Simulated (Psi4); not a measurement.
**BrCl (bromine chloride): a chain of runs**

Wanted: a structure relaxation (HF-3c/MINIX), then vibrational wavenumbers, then the energy (CCSD(T)/cc-pVDZ) of BrCl (bromine chloride). 

The calculation is run with Psi4 1.11.

**What was measured.**

From Huber and Herzberg, Constants of Diatomic Molecules, for the gas: bond length 2.13606 Å.

How close the calculation comes is told below.

## (1) The system as given

BrCl: 2 atoms, total charge 0, spin state singlet. As SMILES, `ClBr`. The bond length is the measured one. The run starts from this shape.

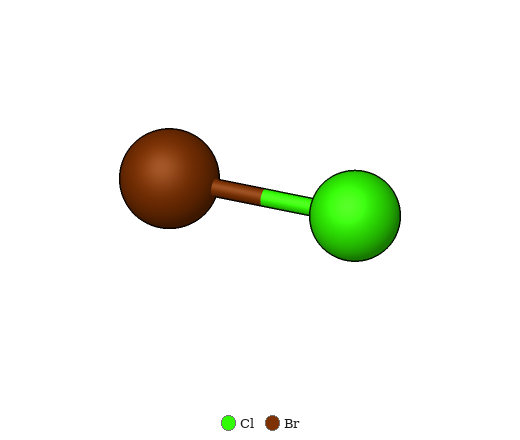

Viewed from a chosen angle; chlorine green, bromine brown.

## (2) A geometry optimisation at HF-3c/MINIX (density fitting) (run 1)

The input, job.in:

```
memory 1600 mb

molecule m {
  0 1
  Cl
  Br 1 r2

  r2 = 2.136065
}

set geom_maxiter 60

e_tot, wfn = opt("hf-3c", return_wfn=True)
```

On the command line:

```console
$ psi4 -n 1 job.in job.out
```

job.out:

```text
[...]
  Running in c2v symmetry.
[...]
  Nuclear repulsion =  147.402087646513593
[...]
  Multiplicity = 1
[...]
  Nalpha       = 26
  Nbeta        = 26
[...]
    Number of basis functions: 46
[...]
   @DF-RHF iter   1: -3029.22767104159084   -1.72364e+00   3.84337e-02 ADIIS/DIIS
[...]
   @DF-RHF iter   7: -3029.39291240934699    4.54747e-13   7.77283e-09 DIIS
[...]
    Orbital Energies [Eh]
    ---------------------
    Doubly Occupied:
       1A1  -490.028363     2A1  -104.137691     3A1   -65.196503
       4A1   -58.569058     1B2   -58.566300     1B1   -58.566300
       5A1   -10.554893     6A1    -9.888025     7A1    -7.989468
       2B1    -7.984601     2B2    -7.984601     8A1    -7.507298
       3B1    -7.493211     3B2    -7.493211     9A1    -3.250547
       4B2    -3.244645     4B1    -3.244645     1A2    -3.228889
      10A1    -3.228889    11A1    -1.160985    12A1    -0.973948
      13A1    -0.558023     5B2    -0.534371     5B1    -0.534371
       6B1    -0.420825     6B2    -0.420825
[...]
  @DF-RHF Final Energy: -3029.39291240934699
   => Energetics <=
    Nuclear Repulsion Energy =            146.4152239548272973
    One-Electron Energy =               -4506.0851505570153677
    Two-Electron Energy =                1330.2820895949557780
    Total Energy =                      -3029.3929124093474456
[...]
 Multipole Moments:
 ------------------------------------------------------------------------------------
     Multipole            Electronic (a.u.)      Nuclear  (a.u.)        Total (a.u.)
 ------------------------------------------------------------------------------------
 L = 1.  Multiply by 2.5417464519 to convert [e a0] to [Debye]
 Dipole X            :          0.0000000            0.0000000            0.0000000
 Dipole Y            :          0.0000000            0.0000000            0.0000000
 Dipole Z            :          4.4582048           -4.1999035            0.2583014
 Magnitude           :                                                    0.2583014
[...]
  -Total Gradient:
     Atom            X                  Y                   Z
    ------   -----------------  -----------------  -----------------
       1        0.000000000000     0.000000000000     0.000224609279
       2        0.000000000000    -0.000000000000    -0.000224609155
[...]
    Final optimized geometry and variables:
    Molecular point group: c2v
    Full point group: C_inf_v
    Geometry (in Angstrom), charge = 0, multiplicity = 1:
    CL
    BR            1          r2
    r2        =    2.1504624440
    Psi4 run time: 0:00:03.34
```

On the terminal:

```text
Optimizer: Optimization complete!
```

Wall time 4.5 s (1 thread of Intel Xeon 6975P-C (Granite Rapids), shared host); peak memory 0.24 GiB.

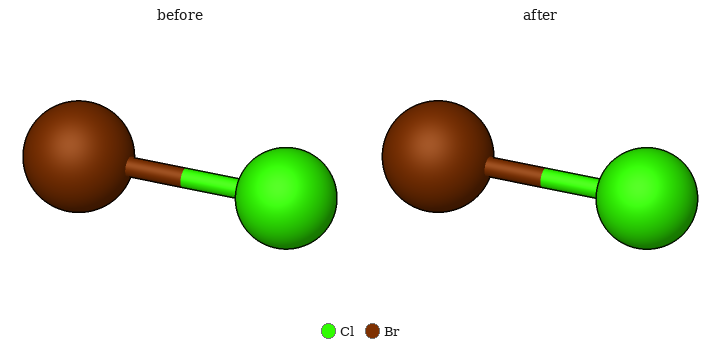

Before and after, at one scale.

After the run. Bond lengths: Cl1–Br2 2.150 Å.

## (3) Vibrational wavenumbers at HF-3c/MINIX (density fitting) (run 2)

The input, calc.inp:

```
memory 1600 MB

molecule m {
  Cl     0.000000     0.000000    -0.009977
  Br     0.000000     0.000000     2.140486
}

set reference rks
set t 298.15
set rotational_symmetry_number 1

E = freq("hf-3c")
```

On the command line:

```console
$ psi4 calc.inp calc.out -n 1
```

calc.out:

```text
Psi4 1.11 release

gradient() will perform analytic gradient computation.

   => Loading Basis Set <=

    Name: MINIX
    Role: ORBITAL
    Keyword: BASIS

   => HF3C: Empirical Dispersion <=

        s6 =       1.000000
        s8 =       0.877700
        a1 =       0.417100
        a2 =       2.914900

         ---------------------------------------------------------
                                   SCF
                              RKS Reference
                        1 Threads,   1525 MiB Core
         ---------------------------------------------------------

  ==> Geometry <==

    Molecular point group: c2v
    Full point group: C_inf_v

    Geometry (in Angstrom), charge = 0, multiplicity = 1:

[... 94 lines left out ...]
   @DF-RKS iter SAD: -3027.48404681084594   -3.02748e+03   0.00000e+00
[... 6 lines left out ...]
   @DF-RKS iter   7: -3029.39291240524881   -4.63424e-08   2.16174e-06 DIIS
[... 38 lines left out ...]
    Nuclear Repulsion Energy =            146.4151861011559106
[... 204 lines left out ...]
                           Total Energy        Delta E     RMS |[F,P]|
[... 7 lines left out ...]
   @DF-RKS iter   6: -3029.39291235890641   -1.18777e-06   6.42571e-06 DIIS
[... 35 lines left out ...]
  @DF-RKS Final Energy: -3029.39291240942885
[... 23 lines left out ...]
 Dipole Z            :          4.4582056           -4.1999045            0.2583011
[... 52 lines left out ...]
   => Auxiliary Basis Set <=

  Basis Set: (MINIX AUX)
    Blend: DEF2-UNIVERSAL-JKFIT
    Number of shells: 98
    Number of basis functions: 394
    Number of Cartesian functions: 526
    Spherical Harmonics?: true
    Max angular momentum: 5

RuntimeError: Engine::lmax_exceeded -- angular momentum limit exceeded

Printing out the relevant lines from the Psithon --> Python processed input file:
    ""","m")
    core.IO.set_default_namespace("m")
    core.set_global_option("REFERENCE", "rks")
    core.set_global_option("T", 298.15)
    core.set_global_option("ROTATIONAL_SYMMETRY_NUMBER", 1)
--> E = freq("hf-3c")

!-----------------------------------------------------------!
!                                                           !
!  Engine::lmax_exceeded -- angular momentum limit exceeded !
!                                                           !
!-----------------------------------------------------------!

    Psi4 run time: 0:00:02.80
```

It took 3.9 s on 1 thread of Intel Xeon 6975P-C (Granite Rapids), shared host; peak memory 0.27 GiB.

The job broke off with an error.

## (4) The energy at CCSD(T)/cc-pVDZ (run 3)

The input, calc.in:

```
memory 1600 MB

molecule system {
  Cl
  Br 1 r2

  r2 = 2.150463
  units angstrom
  symmetry c1
}

set {
  basis       cc-pVDZ
  scf_type    pk
  freeze_core true
}

energy("ccsd(t)")
```

On the command line:

```console
$ psi4 -i calc.in -o calc.out -n 1
```

calc.out:

```text
[...]
  Running in c1 symmetry.
[...]
  Nuclear repulsion =  146.415186101155854
[...]
  Multiplicity = 1
[...]
  Nalpha       = 26
  Nbeta        = 26
[...]
    Number of basis functions: 45
[...]
   @RHF iter   1: -3031.79151565920029   -1.75605e+00   9.75565e-03 ADIIS/DIIS
[...]
   @RHF iter  10: -3031.85887346900836   -4.54747e-13   3.10958e-09 DIIS
[...]
    Orbital Energies [Eh]
    ---------------------
    Doubly Occupied:
       1A   -490.133338     2A   -104.881047     3A    -65.268383
       4A    -58.625970     5A    -58.623472     6A    -58.623472
       7A    -10.605767     8A     -9.915251     9A     -8.073618
      10A     -8.068744    11A     -8.068744    12A     -7.531142
      13A     -7.517061    14A     -7.517061    15A     -3.268751
      16A     -3.262394    17A     -3.262394    18A     -3.245977
      19A     -3.245977    20A     -1.165473    21A     -0.979225
      22A     -0.562539    23A     -0.536822    24A     -0.536822
      25A     -0.423337    26A     -0.423337
[...]
  @RHF Final Energy: -3031.85887346900836
   => Energetics <=
    Nuclear Repulsion Energy =            146.4151861011558537
    One-Electron Energy =               -4507.8158852967071653
    Two-Electron Energy =                1329.5418257265430384
    Total Energy =                      -3031.8588734690083584
[...]
 Multipole Moments:
 ------------------------------------------------------------------------------------
     Multipole            Electronic (a.u.)      Nuclear  (a.u.)        Total (a.u.)
 ------------------------------------------------------------------------------------
 L = 1.  Multiply by 2.5417464519 to convert [e a0] to [Debye]
 Dipole X            :         -0.0000000            0.0000000           -0.0000000
 Dipole Y            :         -0.0000000            0.0000000           -0.0000000
 Dipole Z            :          4.4645513           -4.1999045            0.2646467
 Magnitude           :                                                    0.2646467
[...]
      * MP2 total energy                      = -3032.121671026461172
[...]
      * CCSD total energy                     = -3032.143875247769301
[...]
      * CCSD(T) total energy                  = -3032.150069379404613
[...]
```

It took 14 s on 1 thread of Intel Xeon 6975P-C (Granite Rapids), shared host; peak memory 0.42 GiB.

## (5) Results

| quantity | value |
| --- | --- |
| run 1, HF-3c/MINIX: total energy at the end | -3029.39291 Eh |
| run 1, HF-3c/MINIX: dipole moment | 0.66 D |
| run 1, HF-3c/MINIX: HOMO energy | -11.45 eV |
| run 1, HF-3c/MINIX: LUMO energy | 0.93 eV |
| run 1, HF-3c/MINIX: HOMO–LUMO gap | 12.38 eV |
| run 1, HF-3c/MINIX: bond length | 2.150 Å |
| run 3, CCSD(T)/cc-pVDZ: total energy | -3032.15007 Eh |
| run 3, CCSD(T)/cc-pVDZ: HOMO energy (Hartree–Fock orbitals) | -11.52 eV |
| run 3, CCSD(T)/cc-pVDZ: LUMO energy (Hartree–Fock orbitals) | 0.44 eV |
| run 3, CCSD(T)/cc-pVDZ: HOMO–LUMO gap (Hartree–Fock orbitals) | 11.96 eV |
| run 3, CCSD(T)/cc-pVDZ: correlation energy (14 core orbitals frozen) | -291.2 mEh |
| run 3, CCSD(T)/cc-pVDZ: (T) correction | -6.19 mEh |
| run 3, CCSD(T)/cc-pVDZ: T1 diagnostic | 0.005 |
| run 2, HF-3c/MINIX | no result (crashed) |

What this shows: The optimisation (run 1, HF-3c/MINIX) took 2 steps and changed the energy by -0.002 eV. At HF-3c/MINIX: Experiment gives 2.136 Å for the bond length (Huber and Herzberg, Constants of Diatomic Molecules), so the computed value is 0.014 Å (0.7 %) too high. The triples (run 3, CCSD(T)/cc-pVDZ) make up 2.1 % of the correlation energy. 1 of the 3 runs did not end normally.
